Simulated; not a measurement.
# Magnetic order in a calculation of TlNiF₃

TlNiF₃ (space group Pm3̄m, No. 221). Collinear spins, PBE+U. Arrows show the moments; their direction in space is only a way to draw them. Other atoms are drawn small. Thin lines mark a cell that repeats in the calculation.

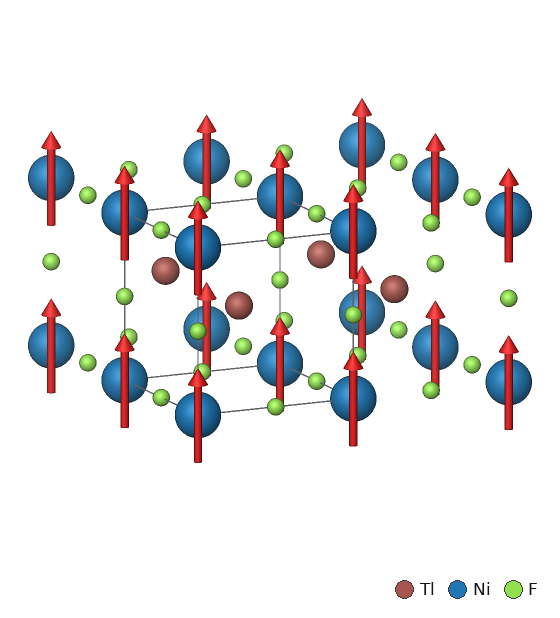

The Ni atoms carry 1.78 μB each, as the program attributes them to the atoms. The cell that ran holds one such atom, so the moments of all Ni atoms are parallel by construction. Whether this order is the lowest in energy takes runs of other orders to tell.

Run time: 3.7 s on 4 threads of Arm Neoverse V1, shared host (SCF, PBE+U, spin-polarised, TlNiF3, 5 atoms, k-mesh 8×8×8, cutoff 420 eV).
